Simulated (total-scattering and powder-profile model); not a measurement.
# When intensities mislead: texture in ScF₃

ScF₃, trigonal, space group R3̄c (No. 167), with a = 5.244 Å and c = 14.109 Å. The lines were simulated for X-rays of 0.4138 Å, once for crystallites that point in all directions alike and once for a sample with a preferred orientation. Lines that stand closer than their width are drawn as one, and each pattern is scaled to its own strongest.

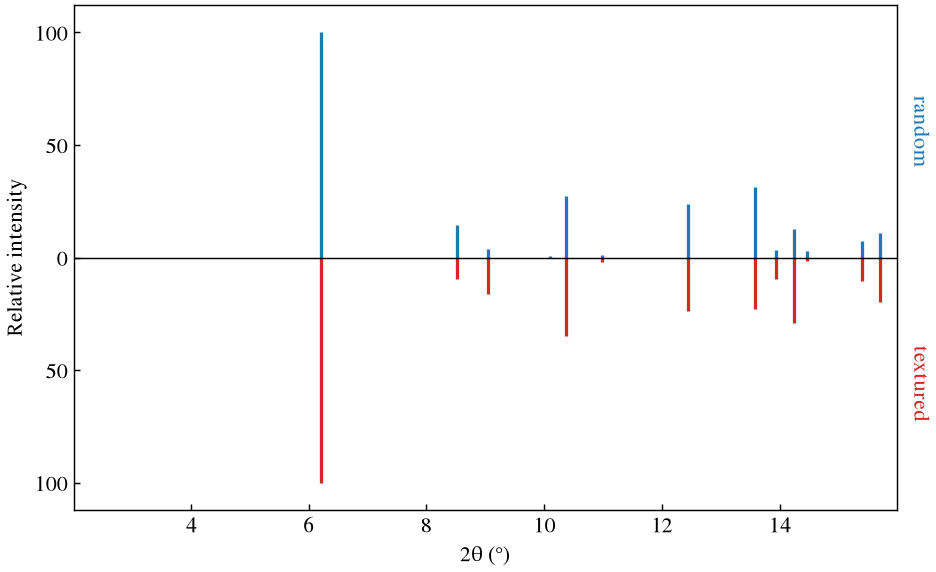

(122) at 14.3° changes most, from 13 % to 29 % of the strongest peak. The texture follows the March–Dollase function with parameter 0.5, under 1: crystallites lie mostly with (110) planes (on hexagonal axes) parallel to the sample's surface, as plates do, and reflections of planes near to them gain. All lines stay in place. Only the intensities mislead, for instance when they are used to find atomic positions or phase fractions.
